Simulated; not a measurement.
**NbN (P6_3/mmc): one cell, many starting occupations**

How far apart do the states of NbN (P6_3/mmc) lie when only the starting occupations change? Cell and atoms stay fixed.

Program: an electronic-structure code. Level of theory: DFT PBE without U, plane waves, PAW. These are calculated values, not measurements.

### Step 1. The structure to begin with

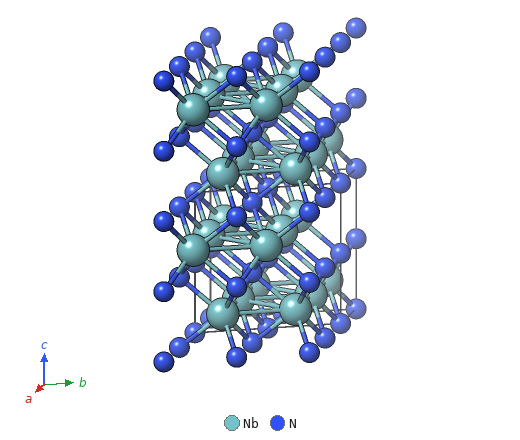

The starting structure, seen slightly off an axis (niobium teal, nitrogen blue). 3×1×2 cells are drawn. Atoms on the faces are drawn again on the opposite ones.

Coordinates:

```xyz
8
Lattice="2.9670 0.0000 0.0000 -2.9670 5.1390 0.0000 0.0000 0.0000 5.5380" Properties=species:S:1:pos:R:3 pbc="T T T"
Nb    0.0000    1.7130    1.3845
Nb    1.4835    0.8565    4.1535
N     0.0000    0.0000    0.0000
N     0.0000    0.0000    2.7690
Nb   -1.4835    4.2825    1.3845
Nb    0.0000    3.4260    4.1535
N    -1.4835    2.5695    0.0000
N    -1.4835    2.5695    2.7690
```

Magnetic order typed: antiferromagnetic, doubled cell 0 1/2 0.

The runs: from atoms, symmetry kept, no search; natural orbitals of the symmetric run, filled by rank; random orbitals: single harmonics, first filling; random orbitals: fully mixed, first filling; random orbitals: drawn by pairs, first filling; from atoms, default search.

### Step 2. From atoms, symmetry kept, no search

Input file input.yaml:

```yaml
crystal:
  lattice:
    - [2.9670017, 0.0, 0.0]
    - [-2.9670017, 5.1389977, 0.0]
    - [0.0, 0.0, 5.53800106]
  atoms:
    - { symbol: Nb, position: [0.3333333333, 0.3333333334, 0.25], spin: 2.0 }
    - { symbol: Nb, position: [0.6666666667, 0.1666666666, 0.75], spin: 2.0 }
    - { symbol: "N", position: [0.0, 0.0, 0.0] }
    - { symbol: "N", position: [0.0, 0.0, 0.5] }
    - { symbol: Nb, position: [0.3333333333, 0.8333333333, 0.25], spin: -2.0 }
    - { symbol: Nb, position: [0.6666666667, 0.6666666666, 0.75], spin: -2.0 }
    - { symbol: "N", position: [0.0, 0.5, 0.0] }
    - { symbol: "N", position: [0.0, 0.5, 0.5] }
basis:
  ecutwfc: 420
  ecutrho_ratio: 4
kpoints:
  mp_grid: { grid: [7, 7, 4] }
hamiltonian:
  xc: pbe
scf:
  occupations: { method: gaussian, width: 0.05 }
  lower_state_search: "off"
  max_iter: 150
output:
  forces: true
  stress: true
  eigenvalues: true
  populations: true
  hubbard:
    sites:
      - { site: 0, l: d }
      - { site: 1, l: d }
      - { site: 4, l: d }
      - { site: 5, l: d }
magnetization:
  spin_polarized: true
```

The run is started by

```console
$ dft run input.yaml --threads 4 --pin off --max-ram 6144MiB --backend cpu --events-out ev --progress --plain --runs-dir out
```

Output, cut to the lines that bear on the results:

```text
Warning: RAYON_NUM_THREADS=4 ignored (pool sized by the plan → 4); use --threads N
[...]
Pseudopotentials: kind: paw
Pseudopotential: Nb, paw, valence charge 13, recommended cutoff 420 eV (normal), Nb.paw
Pseudopotential: N, paw, valence charge 5, recommended cutoff 420 eV (normal), N.paw
Functional definition: PBE
[...]
Crystal: 8 atoms, lattice volume = 84.440 Å³
Basis set: ecut = 420 eV, 1639 PW (Γ), exchange–correlation on 40×80×80 points (8 copies of the dense FFT grid, shifted against one another)
Bands: 48, of which v1, the nominal top of the filled ones, is band 36 counted from 1 (35 counted from 0)
Symmetry: 8 space group operations
Space group: Pmmn (ITA 59), of the structure as read, at distance tolerance 4.4e-5 Å
Magnetic group: BNS 59.414 (UNI 512), of the structure as read, at distance tolerance 4.4e-5 Å
k-points: 48 of 196
[...]
Starting moments: Σ|m| = 8 μB on 4 of 8 sites
[...]
WARN: the translation (0, 0.5, 0) carries every atom to within crystal.symmetry.tolerance of an atom of its element with the starting moment reversed, but both spin channels are solved: site 0 translated lies 7.07e-11 (fractional; 2.57e-10 Å) from site 4 (counted from 0 in this solve's [...]
WARN: the starting moments were not kept: the SCF closed with an absolute magnetisation of 1.2e-5 μB, where they sum to 8 μB in size (4 sites). That is at most 0.1 of that sum. Measured as dr2_m measures the in/out step, that magnetisation stands 8.8e-12 eV from none, at or under the [...]
  Nb1 d_4D up     Tr n = 1.9917  λ = 0.303 0.303 0.445 0.448 0.493  [2× xz 0.50 E''(1.00)/A2(0.50) | 2× xy 0.50 E'(1.00)/A1(0.50) | z2 1.00 A1'(1.00)/A1(1.00)]
  Nb1 d_4D dn     Tr n = 1.9917  λ = 0.303 0.303 0.445 0.448 0.493  [2× xz 0.50 E''(1.00)/A2(0.50) | 2× xy 0.50 E'(1.00)/A1(0.50) | z2 1.00 A1'(1.00)/A1(1.00)]
  Nb4 d_4D: site group D3h (-6m2); on the run's cell C2v (mm2)
  Nb4 d_4D up     Tr n = 1.9917  λ = 0.303 0.303 0.445 0.448 0.493  [2× xz 0.50 E''(1.00)/A2(0.50) | 2× xy 0.50 E'(1.00)/A1(0.50) | z2 1.00 A1'(1.00)/A1(1.00)]
  Nb4 d_4D dn     Tr n = 1.9917  λ = 0.303 0.303 0.445 0.448 0.493  [2× xz 0.50 E''(1.00)/A2(0.50) | 2× xy 0.50 E'(1.00)/A1(0.50) | z2 1.00 A1'(1.00)/A1(1.00)]
  Nb5 d_4D: site group D3h (-6m2); on the run's cell C2v (mm2)
  Nb5 d_4D up     Tr n = 1.9917  λ = 0.303 0.303 0.445 0.448 0.493  [2× xz 0.50 E''(1.00)/A2(0.50) | 2× xy 0.50 E'(1.00)/A1(0.50) | z2 1.00 A1'(1.00)/A1(1.00)]
  Nb5 d_4D dn     Tr n = 1.9917  λ = 0.303 0.303 0.445 0.448 0.493  [2× xz 0.50 E''(1.00)/A2(0.50) | 2× xy 0.50 E'(1.00)/A1(0.50) | z2 1.00 A1'(1.00)/A1(1.00)]
  Tr n, λ and their labels are of the run-group-symmetrised matrices; stabiliser: 32 of 32 elements of G0×{1,Θ} (closed), max defect 2.2e-6 at τ = 4.2e-3
```

Wall time 11 s (4 threads of Arm Neoverse V2, shared host); peak memory 0.59 GiB.

Result: no gap, pressure 5.3 GPa, no moment over 0.05 μB in any sphere, largest force component 0.00 eV/Å, 8 symmetry operations imposed.

The shells' filling, with natural orbitals sorted by occupation:

```
         shell  channel  electrons  over 0.8  0.2 to 0.8  under 0.2
Nb 4d (atom 1)       up       1.99         0           5          0
Nb 4d (atom 1)     down       1.99         0           5          0
```

### Step 3. Natural orbitals of the symmetric run, filled by rank

input.yaml: that of step 2 with these lines changed.

```diff
@@ -21,2 +21,66 @@
   xc: pbe
+  hubbard:
+    sites:
+      - { site: 0, l: d, u_eff: 0.0, starting_ns: [{ spin: up, occupation_matrix: s0up }, { spin: down, occupation_matrix: s0down }] }
+      - { site: 1, l: d, u_eff: 0.0, starting_ns: [{ spin: up, occupation_matrix: s1up }, { spin: down, occupation_matrix: s1down }] }
+      - { site: 4, l: d, u_eff: 0.0, starting_ns: [{ spin: up, occupation_matrix: s4up }, { spin: down, occupation_matrix: s4down }] }
+      - { site: 5, l: d, u_eff: 0.0, starting_ns: [{ spin: up, occupation_matrix: s5up }, { spin: down, occupation_matrix: s5down }] }
+    occupation_matrices:
+      s0up:
+        matrix:
+          - [0.97, 0.0, 0.0, 0.0, 0.0]
+          - [0.0, 0.02, 0.0, 0.0, 0.0]
+          - [0.0, 0.0, 0.02, 0.0, 0.0]
+          - [0.0, 0.0, 0.0, 0.97, 0.0]
+          - [0.0, 0.0, 0.0, 0.0, 0.02]
+      s0down:
+        matrix:
+          - [0.02, 0.0, 0.0, 0.0, 0.0]
+          - [0.0, 0.02, 0.0, 0.0, 0.0]
+          - [0.0, 0.0, 0.02, 0.0, 0.0]
+          - [0.0, 0.0, 0.0, 0.02, 0.0]
+          - [0.0, 0.0, 0.0, 0.0, 0.02]
+      s1up:
+        matrix:
+          - [0.97, 0.0, 0.0, 0.0, 0.0]
+          - [0.0, 0.02, 0.0, 0.0, 0.0]
+          - [0.0, 0.0, 0.02, 0.0, 0.0]
+          - [0.0, 0.0, 0.0, 0.97, 0.0]
+          - [0.0, 0.0, 0.0, 0.0, 0.02]
+      s1down:
+        matrix:
+          - [0.02, 0.0, 0.0, 0.0, 0.0]
+          - [0.0, 0.02, 0.0, 0.0, 0.0]
+          - [0.0, 0.0, 0.02, 0.0, 0.0]
+          - [0.0, 0.0, 0.0, 0.02, 0.0]
+          - [0.0, 0.0, 0.0, 0.0, 0.02]
+      s4up:
+        matrix:
+          - [0.02, 0.0, 0.0, 0.0, 0.0]
+          - [0.0, 0.02, 0.0, 0.0, 0.0]
+          - [0.0, 0.0, 0.02, 0.0, 0.0]
+          - [0.0, 0.0, 0.0, 0.02, 0.0]
+          - [0.0, 0.0, 0.0, 0.0, 0.02]
+      s4down:
+        matrix:
+          - [0.97, 0.0, 0.0, 0.0, 0.0]
+          - [0.0, 0.02, 0.0, 0.0, 0.0]
+          - [0.0, 0.0, 0.02, 0.0, 0.0]
+          - [0.0, 0.0, 0.0, 0.97, 0.0]
+          - [0.0, 0.0, 0.0, 0.0, 0.02]
+      s5up:
+        matrix:
+          - [0.02, 0.0, 0.0, 0.0, 0.0]
+          - [0.0, 0.02, 0.0, 0.0, 0.0]
+          - [0.0, 0.0, 0.02, 0.0, 0.0]
+          - [0.0, 0.0, 0.0, 0.02, 0.0]
+          - [0.0, 0.0, 0.0, 0.0, 0.02]
+      s5down:
+        matrix:
+          - [0.97, 0.0, 0.0, 0.0, 0.0]
+          - [0.0, 0.02, 0.0, 0.0, 0.0]
+          - [0.0, 0.0, 0.02, 0.0, 0.0]
+          - [0.0, 0.0, 0.0, 0.97, 0.0]
+          - [0.0, 0.0, 0.0, 0.0, 0.02]
+    ns_hold: { iters: 10 }
 scf:
@@ -36,2 +100,6 @@
       - { site: 5, l: d }
+  write_density: true
+  write_potential: true
+  elf: true
+  volumetric_format: npy
 magnetization:
```

The typed matrices put 0.97 on the chosen orbitals and 0.02 on the others, and are held for 10 cycles.

The run is started by

```console
$ dft run input.yaml --threads 4 --pin off --max-ram 6144MiB --backend cpu --events-out ev --progress --plain --runs-dir out
```

Output, cut to the lines that bear on the results:

```text
Warning: RAYON_NUM_THREADS=4 ignored (pool sized by the plan → 4); use --threads N
Nb: projections on atomic orbitals take those of the free atom [Ar 3d10] 4s2 4p6 4d4 5s1, of charge +0.00 (hamiltonian.pseudopotentials.projection_atoms); the dataset's partial waves leave at most 4.9e-6 of an orbital's norm unspanned inside its sphere
N: projections on atomic orbitals take those of the free atom [He] 2s2 2p3, of charge +0.00 (hamiltonian.pseudopotentials.projection_atoms); the dataset's partial waves leave at most 9.3e-9 of an orbital's norm unspanned inside its sphere
[...]
[... 4 set-up lines as earlier in the session ...]
[...]
Crystal: 8 atoms, lattice volume = 84.440 Å³
[...]
WARN: the translation (0, 0.5, 0) carries every atom to within crystal.symmetry.tolerance of an atom of its element with the starting moment reversed, but both spin channels are solved: site 0 translated lies 7.07e-11 (fractional; 2.57e-10 Å) from site 4 (counted from 0 in this solve's [...]
WARN: the starting moments were not kept: the SCF closed with an absolute magnetisation of 9.9e-6 μB, where they sum to 8 μB in size (4 sites). That is at most 0.1 of that sum. Measured as dr2_m measures the in/out step, that magnetisation stands 6.1e-12 eV from none, at or under the [...]
WARN: hamiltonian.hubbard: on 4 of 8 specified blocks the occupation matrix of this SCF's result fails the test of the specified filling. At site 0 ↑ (sites count from 0 in the list of atoms of the cell that this SCF solves) the least filled combination of the orbitals specified full has [...]
  specified occupation → Nb4 d_4D dn: matrix, ‖Δ‖_F = 0.9148, Tr Δ = +0.0196, displaced = 0.9910, d_λ = 0.9148; orbital distance = 0.7071
  Nb5 d_4D: site group D3h (-6m2); on the run's cell C2v (mm2)
  Nb5 d_4D up     Tr n = 1.9804  λ = 0.299 0.299 0.444 0.446 0.493  [2× xz 0.50 E''(1.00)/A2(0.50) | 2× xy 0.50 E'(1.00)/A1(0.50) | z2 1.00 A1'(1.00)/A1(1.00)]
  Nb5 d_4D dn     Tr n = 1.9804  λ = 0.299 0.299 0.444 0.446 0.493  [2× xz 0.50 E''(1.00)/A2(0.50) | 2× xy 0.50 E'(1.00)/A1(0.50) | z2 1.00 A1'(1.00)/A1(1.00)]
  specified occupation → Nb5 d_4D up: matrix, ‖Δ‖_F = 0.8604, Tr Δ = -1.8804, displaced = 0.9402, d_λ = 0.8604; orbital distance = 0.0000
  specified occupation → Nb5 d_4D dn: matrix, ‖Δ‖_F = 0.9148, Tr Δ = +0.0196, displaced = 0.9910, d_λ = 0.9148; orbital distance = 0.7071
  Tr n, λ and their labels are of the run-group-symmetrised matrices; stabiliser: 32 of 32 elements of G0×{1,Θ} (closed), max defect 4.7e-6 at τ = 4.2e-3
```

It took 26 s on 4 threads of Arm Neoverse V2, shared host; peak memory 0.7 GiB.

End state: no gap, pressure 5.3 GPa, no moment over 0.05 μB in any sphere, largest force component 0.00 eV/Å, 8 symmetry operations imposed. The program reports that the typed filling wasn't kept.

How the shells are filled (orbitals counted by the eigenvalues of the occupation matrices):

```
         shell  channel  electrons  over 0.8  0.2 to 0.8  under 0.2
Nb 4d (atom 1)       up       1.98         0           5          0
Nb 4d (atom 1)     down       1.98         0           5          0
```

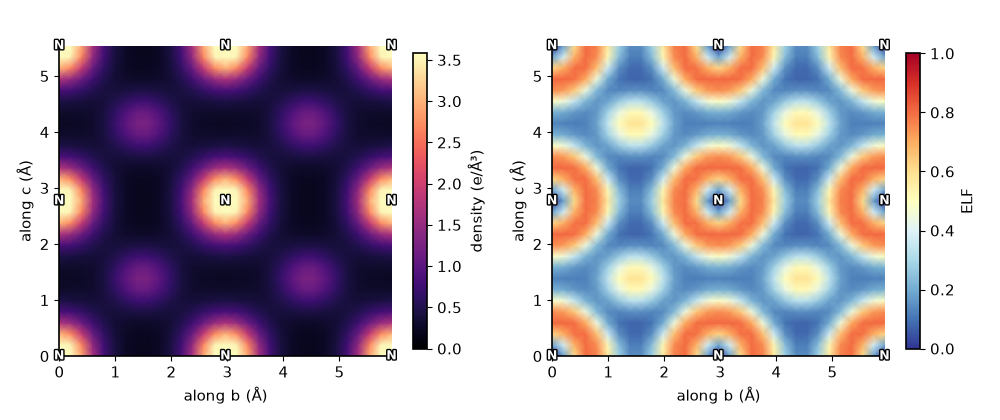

Density (left) and ELF (right) in a lattice plane of the grid's cell (edges 5.93 and 5.54 Å, at 0.000 of the third edge), which holds N. Only atoms in the plane are labelled. Both are smooth fields of the valence electrons: close to the nuclei they are not physical.

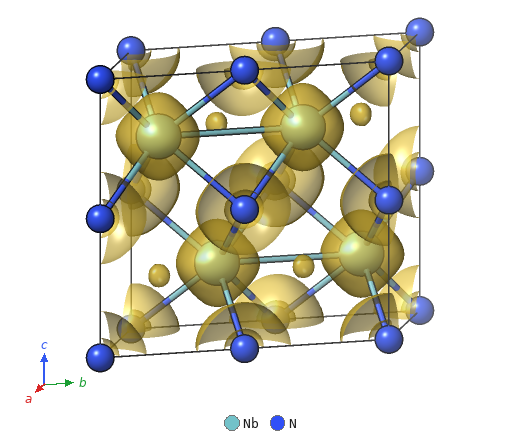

Surface of ELF = 0.61, drawn in one cell.

Outside the cores ELF peaks at 0.81 in the shell around N, 0.7 Å from N; 0.67 between the atoms, 1.7 Å from Nb.

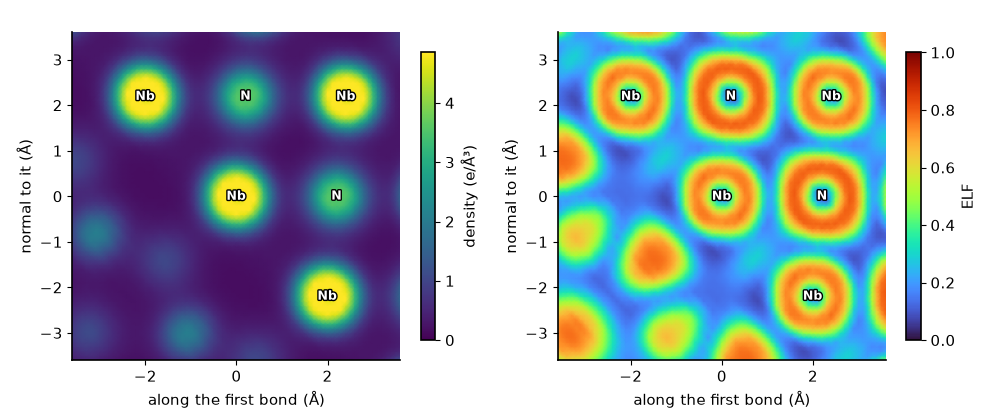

Density and ELF in the plane through atom 1 (Nb) and two of its nearest N neighbours; the density scale stops at 4.85 e/Å³.

### Step 4. Random orbitals: single harmonics, first filling

input.yaml: that of step 3 with these lines changed.

```diff
@@ -30,7 +30,7 @@
         matrix:
-          - [0.97, 0.0, 0.0, 0.0, 0.0]
-          - [0.0, 0.02, 0.0, 0.0, 0.0]
+          - [0.02, 0.0, 0.0, 0.0, 0.0]
+          - [0.0, 0.97, 0.0, 0.0, 0.0]
           - [0.0, 0.0, 0.02, 0.0, 0.0]
-          - [0.0, 0.0, 0.0, 0.97, 0.0]
-          - [0.0, 0.0, 0.0, 0.0, 0.02]
+          - [0.0, 0.0, 0.0, 0.02, 0.0]
+          - [0.0, 0.0, 0.0, 0.0, 0.97]
       s0down:
@@ -44,7 +44,7 @@
         matrix:
-          - [0.97, 0.0, 0.0, 0.0, 0.0]
-          - [0.0, 0.02, 0.0, 0.0, 0.0]
+          - [0.02, 0.0, 0.0, 0.0, 0.0]
+          - [0.0, 0.97, 0.0, 0.0, 0.0]
           - [0.0, 0.0, 0.02, 0.0, 0.0]
-          - [0.0, 0.0, 0.0, 0.97, 0.0]
-          - [0.0, 0.0, 0.0, 0.0, 0.02]
+          - [0.0, 0.0, 0.0, 0.02, 0.0]
+          - [0.0, 0.0, 0.0, 0.0, 0.97]
       s1down:
@@ -65,7 +65,7 @@
         matrix:
-          - [0.97, 0.0, 0.0, 0.0, 0.0]
-          - [0.0, 0.02, 0.0, 0.0, 0.0]
+          - [0.02, 0.0, 0.0, 0.0, 0.0]
+          - [0.0, 0.97, 0.0, 0.0, 0.0]
           - [0.0, 0.0, 0.02, 0.0, 0.0]
-          - [0.0, 0.0, 0.0, 0.97, 0.0]
-          - [0.0, 0.0, 0.0, 0.0, 0.02]
+          - [0.0, 0.0, 0.0, 0.02, 0.0]
+          - [0.0, 0.0, 0.0, 0.0, 0.97]
       s5up:
@@ -79,8 +79,8 @@
         matrix:
-          - [0.97, 0.0, 0.0, 0.0, 0.0]
-          - [0.0, 0.02, 0.0, 0.0, 0.0]
+          - [0.02, 0.0, 0.0, 0.0, 0.0]
+          - [0.0, 0.97, 0.0, 0.0, 0.0]
           - [0.0, 0.0, 0.02, 0.0, 0.0]
-          - [0.0, 0.0, 0.0, 0.97, 0.0]
-          - [0.0, 0.0, 0.0, 0.0, 0.02]
-    ns_hold: { iters: 10 }
+          - [0.0, 0.0, 0.0, 0.02, 0.0]
+          - [0.0, 0.0, 0.0, 0.0, 0.97]
+    ns_hold: until_converged
 scf:
```

The typed matrices put 0.97 on the chosen orbitals and 0.02 on the others, and are held until the SCF converges, then released.

The run is started by

```console
$ dft run input.yaml --threads 4 --pin off --max-ram 6144MiB --backend cpu --events-out ev --progress --plain --runs-dir out
```

Output, cut to the lines that bear on the results:

```text
Warning: RAYON_NUM_THREADS=4 ignored (pool sized by the plan → 4); use --threads N
Nb: projections on atomic orbitals take those of the free atom [Ar 3d10] 4s2 4p6 4d4 5s1, of charge +0.00 (hamiltonian.pseudopotentials.projection_atoms); the dataset's partial waves leave at most 4.9e-6 of an orbital's norm unspanned inside its sphere
N: projections on atomic orbitals take those of the free atom [He] 2s2 2p3, of charge +0.00 (hamiltonian.pseudopotentials.projection_atoms); the dataset's partial waves leave at most 9.3e-9 of an orbital's norm unspanned inside its sphere
[...]
[... 4 set-up lines as earlier in the session ...]
[...]
Crystal: 8 atoms, lattice volume = 84.440 Å³
[...]
WARN: the translation (0, 0.5, 0) carries every atom to within crystal.symmetry.tolerance of an atom of its element with the starting moment reversed, but both spin channels are solved: site 0 translated lies 7.07e-11 (fractional; 2.57e-10 Å) from site 4 (counted from 0 in this solve's [...]
WARN: the starting moments were not kept: the SCF closed with an absolute magnetisation of 2.8e-6 μB, where they sum to 8 μB in size (4 sites). That is at most 0.1 of that sum. Measured as dr2_m measures the in/out step, that magnetisation stands 5.4e-13 eV from none, at or under the [...]
WARN: hamiltonian.hubbard: on 4 of 8 specified blocks the occupation matrix of this SCF's result fails the test of the specified filling. At site 0 ↑ (sites count from 0 in the list of atoms of the cell that this SCF solves) the least filled combination of the orbitals specified full has [...]
  specified occupation → Nb4 d_4D dn: matrix, ‖Δ‖_F = 1.1003, Tr Δ = +0.0196, displaced = 1.1878, d_λ = 0.9148; orbital distance = 1.5811
  Nb5 d_4D: site group D3h (-6m2); on the run's cell C2v (mm2)
  Nb5 d_4D up     Tr n = 1.9804  λ = 0.299 0.299 0.444 0.446 0.493  [2× xz 0.50 E''(1.00)/A2(0.50) | 2× xy 0.50 E'(1.00)/A1(0.50) | z2 1.00 A1'(1.00)/A1(1.00)]
  Nb5 d_4D dn     Tr n = 1.9804  λ = 0.299 0.299 0.444 0.446 0.493  [2× xz 0.50 E''(1.00)/A2(0.50) | 2× xy 0.50 E'(1.00)/A1(0.50) | z2 1.00 A1'(1.00)/A1(1.00)]
  specified occupation → Nb5 d_4D up: matrix, ‖Δ‖_F = 0.8604, Tr Δ = -1.8804, displaced = 0.9402, d_λ = 0.8604; orbital distance = 0.0000
  specified occupation → Nb5 d_4D dn: matrix, ‖Δ‖_F = 1.1003, Tr Δ = +0.0196, displaced = 1.1878, d_λ = 0.9148; orbital distance = 1.5811
  Tr n, λ and their labels are of the run-group-symmetrised matrices; stabiliser: 32 of 32 elements of G0×{1,Θ} (closed), max defect 5.4e-7 at τ = 4.2e-3
```

Run time: 32 s. Hardware: 4 threads of Arm Neoverse V2, shared host; peak memory 0.7 GiB.

End state: no gap, pressure 5.3 GPa, no moment over 0.05 μB in any sphere, largest force component 0.00 eV/Å, 8 symmetry operations imposed. The program reports that the typed filling wasn't kept.

The shells' filling, with natural orbitals sorted by occupation:

| shell | channel | electrons | over 0.8 | 0.2 to 0.8 | under 0.2 |
| --- | --- | --- | --- | --- | --- |
| Nb 4d (atom 1) | up | 1.98 | 0 | 5 | 0 |
| Nb 4d (atom 1) | down | 1.98 | 0 | 5 | 0 |

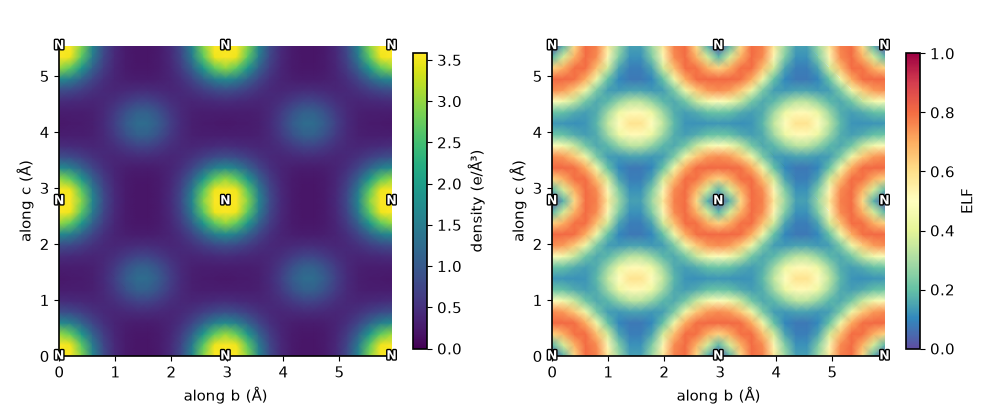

Density (left) and ELF (right) in a lattice plane of the grid's cell (edges 5.93 and 5.54 Å, at 0.000 of the third edge), which holds N. Only atoms in the plane are labelled. Both are smooth fields of the valence electrons: close to the nuclei they are not physical.

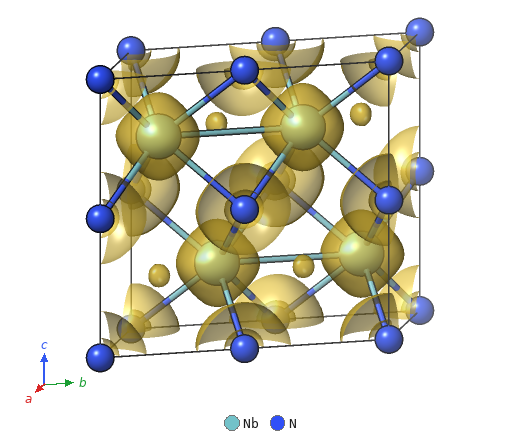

Surface of ELF = 0.61, drawn in one cell.

Maxima of ELF outside the ion cores: 0.81 in the shell around N, 0.7 Å from N; 0.67 between the atoms, 1.7 Å from Nb.

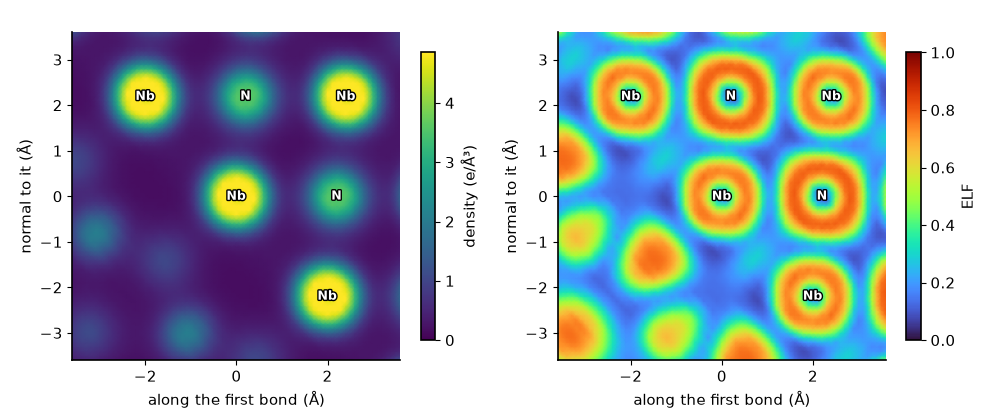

Density and ELF in the plane through atom 1 (Nb) and two of its nearest N neighbours; the density scale stops at 4.85 e/Å³.

(Part 1 of 2 ends here.)
